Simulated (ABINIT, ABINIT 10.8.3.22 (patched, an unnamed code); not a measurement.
# NaHO (R3m): G0W0 with ABINIT, start to end

Aim: the G0W0 gap of NaHO (R3m) on LDA, step by step.

Method: LDA and many-body steps on it, plane waves, in ABINIT 10.8.3.22 (patched build).

### Step 1. Starting point

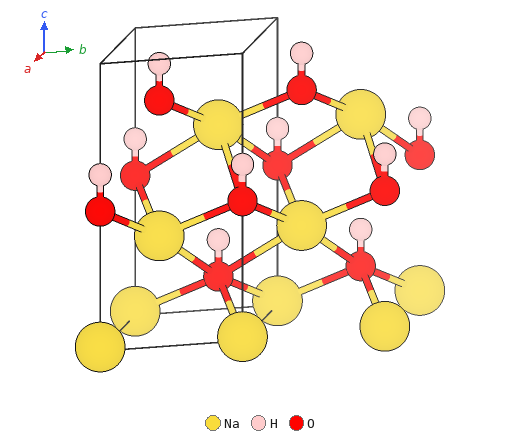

The cell as given, slightly off an axis (sodium yellow, hydrogen pink, oxygen red). 1×2×1 cells are drawn. This picture shows the conventional cell, with its axes. Bonds to atoms that aren't drawn are left out. Some periodic images of atoms are drawn too.

As a file:

```cif
data_structure
_symmetry_space_group_name_H-M 'P 1'
_symmetry_Int_Tables_number 1
_cell_length_a 3.3610
_cell_length_b 3.3610
_cell_length_c 3.3610
_cell_angle_alpha 69.082
_cell_angle_beta 69.082
_cell_angle_gamma 69.082
_cell_volume 31.96
loop_
_atom_site_label
_atom_site_type_symbol
_atom_site_fract_x
_atom_site_fract_y
_atom_site_fract_z
_atom_site_occupancy
Na1 Na 0.01403 0.01403 0.01403 1
H2 H 0.61331 0.61331 0.61331 1
O3 O 0.48587 0.48587 0.48587 1
```

The cell and positions are those that the Materials Project relaxed with its own functionals (PBE, PBE+U or r2SCAN), kept fixed.

### Step 2. Ground state

This step: ABINIT 10.8.3.22 (patched build); DFT, LDA, plane waves, norm-conserving pseudopotentials.

The ground-state density comes first.

run.abi

```
acell 3*1.0 Angstrom
rprim 
  1.905653384186 1.100229494321 2.540512334809
  -1.905653384186 1.100229494321 2.540512334809
  -0.000000000000 -2.200458988704 2.540512334782
ntypat 3
znucl 11 1 8
natom 3
typat 1 2 3
xred 
  0.014030000000 0.014030000000 0.014030000000
  0.613306000000 0.613306000000 0.613306000000
  0.485869000000 0.485869000000 0.485869000000
pp_dirpath "pseudos"
pseudos "Na.upf, H.upf, O.upf"
ecut 38
ngkpt 6 6 6
nshiftk 1
shiftk 0 0 0
kptopt 1
chksymbreak 0
nband 13
occopt 1
tolvrs 1e-10
nstep 60
prtwf 0
optforces 0
optstress 0
indata_prefix "in"
outdata_prefix "out"
tmpdata_prefix "tmp"
```

Started as:

```
$ abinit run.abi > log
```

Numbers of over 12 decimals in the logs are rounded to 6 here.

The log of the run:

```text
.Version 10.8.3.22 of ABINIT. v10.8.2 released Aug 2026.

 Symmetries : space group R3 m (#160); Bravais hR (rhombohedral)
================================================================================
 Values of the parameters that define the memory need of the present run
     intxc =       0    ionmov =       0      iscf =       7    lmnmax =       5
     lnmax =       5     mgfft =      36  mpssoang =       3    mqgrid =    3001
     natom =       3  nloc_mem =       1    nspden =       1   nspinor =       1
    nsppol =       1      nsym =       6    n1xccc =    2501    ntypat =       3
    occopt =       1   xclevel =       1
-    mband =          13        mffmem =           1         mkmem =          32
       mpw =        2432          nfft =       46656          nkpt =          32
================================================================================
  Rough estimation (10% accuracy) of disk space for files :
================================================================================

--------------------------------------------------------------------------------
------------- Echo of variables that govern the present computation ------------
--------------------------------------------------------------------------------
 -outvars: echo values of preprocessed input variables --------
            acell      1.8897261259E+00  1.8897261259E+00  1.8897261259E+00 Bohr

      chksymbreak           0
             ecut      3.80000000E+01 Hartree
-          fftalg         112

              ixc       -1012
              kpt      0.00000000E+00  0.00000000E+00  0.00000000E+00
                       1.66666667E-01  0.00000000E+00  0.00000000E+00
                       3.33333333E-01  0.00000000E+00  0.00000000E+00
                       5.00000000E-01  0.00000000E+00  0.00000000E+00
                       1.66666667E-01  1.66666667E-01  0.00000000E+00
                       3.33333333E-01  1.66666667E-01  0.00000000E+00
                       5.00000000E-01  1.66666667E-01  0.00000000E+00
                      -3.33333333E-01  1.66666667E-01  0.00000000E+00
                      -1.66666667E-01  1.66666667E-01  0.00000000E+00
   [... 21 further rows ...]
                      -3.33333333E-01  5.00000000E-01  3.33333333E-01
                       5.00000000E-01  5.00000000E-01  5.00000000E-01
         kptrlatt        6    0    0      0    6    0      0    0    6
          kptrlen      3.81080512E+01
P           mkmem          32
            natom           3
            nband          13
            ngfft          36      36      36
             nkpt          32
            nstep          60
             nsym           6
           ntypat           3
              occ      2.000000  2.000000  2.000000  2.000000  2.000000  2.000000
                       2.000000  2.000000  0.000000  0.000000  0.000000  0.000000
                       0.000000
        optforces           0
        optstress           0
            prtwf           0
            rprim      1.9056533842E+00  1.1002294943E+00  2.5405123348E+00
[...]
spgroup         160

           tolvrs      1.00000000E-10

             xred      1.4030000000E-02  1.4030000000E-02  1.4030000000E-02
[...]
znucl       11.00000    1.00000    8.00000

================================================================================

 chkinp: Checking input parameters for consistency.

================================================================================
== DATASET  1 ==================================================================
-   mpi_nproc: 1, omp_nthreads: -1 (-1 if OMP is not activated)

--- !DatasetInfo
iteration_state: {dtset: 1, }
dimensions: {natom: 3, nkpt: 32, mband: 13, nsppol: 1, nspinor: 1, nspden: 1, mpw: 2432, }
cutoff_energies: {ecut:  38.0, pawecutdg:  -1.0, }
electrons: {nelect:   1.60000000E+01, charge:   0.00000000E+00, occopt:   1.00000000E+00, tsmear:   1.00000000E-02, }

 Real(R)+Recip(G) space primitive vectors, cartesian coordinates (Bohr,Bohr^-1):
 R(1)=  3.6011630  2.0791324  4.8008725  G(1)=  0.1388440  0.0801616  0.0694318
 R(2)= -3.6011630  2.0791324  4.8008725  G(2)= -0.1388440  0.0801616  0.0694318
 R(3)=  0.0000000 -4.1582648  4.8008725  G(3)=  0.0000000 -0.1603233  0.0694318
 Unit cell volume ucvol=  2.1567329E+02 bohr^3
 Angles (23,13,12)=  6.90815328E+01  6.90815328E+01  6.90815328E+01 degrees

 getcut: wavevector=  0.0000  0.0000  0.0000  ngfft=  36  36  36
         ecut(hartree)=     38.000   => boxcut(ratio)=   2.04363

--- Pseudopotential description ------------------------------------------------
- Na Generated using ONCVPSP code by D. R. Hamann
- 11.00000   9.00000  180309                  znucl, zion, pspdat
12 -1012 1 -1 1968                            pspcod,pspxc,lmax,lloc,mmax
     nproj     2     2     0
  pspatm : epsatm=    9.37365322
         --- l  ekb(1:nproj) -->
[...]
pspatm: atomic psp has been read  and splines computed

- H Generated using ONCVPSP code by D. R. Hamann
-  1.00000   1.00000  180309                  znucl, zion, pspdat
12 -1012 1 -1 1180                            pspcod,pspxc,lmax,lloc,mmax
     nproj     2     1     0
  pspatm : epsatm=    0.35439867
         --- l  ekb(1:nproj) -->
[...]
1   -0.275071
 pspatm: atomic psp has been read  and splines computed

- O Generated using ONCVPSP code by D. R. Hamann
-  8.00000   6.00000  201201                  znucl, zion, pspdat
12 -1012 2 -1 926                             pspcod,pspxc,lmax,lloc,mmax
     nproj     2     2     1
  pspatm : epsatm=    6.27558587
         --- l  ekb(1:nproj) -->
[...]
2   -1.033686
 pspatm: atomic psp has been read  and splines computed

   2.56058204E+02                                ecore*ucvol(ha*bohr**3)
--------------------------------------------------------------------------------

_setup2: Arith. and geom. avg. npw (full set) are    2412.560    2412.546

================================================================================

--- !BeginCycle
iteration_state: {dtset: 1, }
solver: {iscf: 7, nstep: 60, nline: 4, wfoptalg: 0, }
tolerances: {tolvrs: 1.00E-10, }

     iter   Etot(hartree)      deltaE(h)  residm     vres2
 ETOT  1  -62.606052113920    -6.261E+01 6.686E-02 5.255E+02
 ETOT  2  -62.563025706743     4.303E-02 4.355E-03 5.803E+02
 ETOT  3  -62.752312079257    -1.893E-01 5.190E-03 2.018E+01
 ETOT  4  -62.757293969079    -4.982E-03 7.267E-04 3.498E-01
 ETOT  5  -62.757392883354    -9.891E-05 1.499E-04 7.929E-03
 ETOT  6  -62.757394711601    -1.828E-06 1.323E-04 4.952E-04
 ETOT  7  -62.757394825573    -1.140E-07 2.041E-05 1.016E-05
 ETOT  8  -62.757394828566    -2.993E-09 5.722E-05 1.195E-06
 ETOT  9  -62.757394828776    -2.101E-10 1.377E-05 1.459E-07
 ETOT 10  -62.757394828815    -3.913E-11 3.740E-05 4.435E-10
 ETOT 11  -62.757394828814     5.329E-13 8.897E-06 1.832E-11

 At SCF step   11       vres2   =  1.83E-11 < tolvrs=  1.00E-10 =>converged.

--- !ResultsGS
iteration_state: {dtset: 1, }
comment   : Summary of ground state results
lattice_vectors:
- [  3.6011630,   2.0791324,   4.8008725, ]
- [ -3.6011630,   2.0791324,   4.8008725, ]
- [ -0.0000000,  -4.1582648,   4.8008725, ]
lattice_lengths: [   6.35134,    6.35134,    6.35134, ]
lattice_angles: [ 69.082,  69.082,  69.082, ] # degrees, (23, 13, 12)
lattice_volume:   2.1567329E+02
convergence: {deltae:  5.329E-13, res2:  1.832E-11, residm:  8.897E-06, diffor:  0.000E+00, }
etotal    :  -6.27573948E+01
entropy   :   0.00000000E+00
fermie    :  -2.58065891E-02
cartesian_stress_tensor: null
pressure_GPa: null
xred      :
- [  1.4030E-02,   1.4030E-02,   1.4030E-02, Na]
- [  6.1331E-01,   6.1331E-01,   6.1331E-01,  H]
- [  4.8587E-01,   4.8587E-01,   4.8587E-01,  O]
cartesian_forces: null
force_length_stats: {min: null, max: null, mean: null, }

 Integrated electronic density in atomic spheres:
 ------------------------------------------------
 Atom  Sphere_radius  Integrated_density
[...]
2        2.00000          3.45849196
    3        2.00000          6.26160972
================================================================================

 ----iterations are completed or convergence reached----

 Mean square residual over all n,k,spin=   22.603E-09; max=  88.970E-07
 reduced coordinates (array xred) for    3 atoms
       0.014030000000      0.014030000000      0.014030000000
       0.613306000000      0.613306000000      0.613306000000
       0.485869000000      0.485869000000      0.485869000000
 rms dE/dt=  0.0000E+00; max dE/dt=  0.0000E+00; dE/dt below (all hartree)
    1       0.000000000000      0.000000000000      0.000000000000
    2       0.000000000000      0.000000000000      0.000000000000
    3       0.000000000000      0.000000000000      0.000000000000

 cartesian coordinates (angstrom) at end:
    1     -0.000000    -8.7e-13     0.106930
    2     -0.000000    -3.803e-11     4.674334
    3      0.000000    -3.012e-11     3.703069
 length scales=  1.889726125908  1.889726125908  1.889726125908 bohr
              =  1.000000000000  1.000000000000  1.000000000000 angstroms
 prteigrs : about to open file out_EIG
 Fermi (or HOMO) energy (hartree) =  -0.02581   Average Vxc (hartree)=  -0.34463
 Eigenvalues (hartree) for nkpt=  32  k points:
 kpt#   1, nband= 13, wtk=  0.00463, kpt=  0.0000  0.0000  0.0000 (reduced coord)
  -1.81051   -0.79962   -0.79962   -0.79887   -0.64460   -0.14598   -0.02581   -0.02581
   0.08719    0.44655    0.44655    0.45892    0.59542
 prteigrs : prtvol=0 or 1, do not print more k-points.

--- !EnergyTerms
iteration_state     : {dtset: 1, }
comment             : Components of total free energy in Hartree
kinetic             :  3.93727083942869E+01
hartree             :  2.14289203036214E+01
xc                  : -1.11610480363770E+01
Ewald energy        : -3.50023687077107E+01
psp_core            :  1.18725044553428E+00
local_psp           : -6.09528000717952E+01
non_local_psp       : -1.76300571563742E+01
total_energy        : -6.27573948288145E+01
total_energy_eV     : -1.70771571047840E+03
band_energy         : -1.02548928020765E+01

== END DATASET(S) ==============================================================
================================================================================

 -outvars: echo values of variables after computation  --------
           etotal     -6.2757394829E+01
            nband          13
             nkpt          32
          spgroup         160
 [... the other variables as echoed above ...]

 Calculation completed.
```

The job ended after 50 s (1 MPI rank of Arm Neoverse N1, shared host; peak memory 0.07 GiB).

This step gave:

- total energy: -1707.7157 eV
- gap: 3.075 eV
- k of the valence top: 0, 0, 0
- k of the conduction bottom: 0, 0, 0
- least direct gap: 3.075 eV

The gap is direct, at Γ.

(Part 1 of 3 ends here.)

[Paths, hosts, dates, memory and timing lines, banners, echoed tables and standing remarks are left out of the program output.]

[Logs are printed without paths, hosts, clocks, repeated set-up lines and the standing remarks that a program may print on its own settings, such as how far it seeks lower states.]

[Runs of the session that timed out or met a known fault of the program may be left out.]

[Hosts, paths, dates, database ids (printed as entryN), source tags and the programs' standing remarks are cut or masked in the printed files.]

[G0W0 gaps are taken among the corrected bands and points alone; a level outside them can change the order at an edge.]

[Where the unnamed code stands beside ABINIT at settings called matched, ABINIT's density can come from a denser mesh and the files from another edition; pairs whose starting gaps differed by over 0.03 eV were left out, so agreement reads better than it is.]
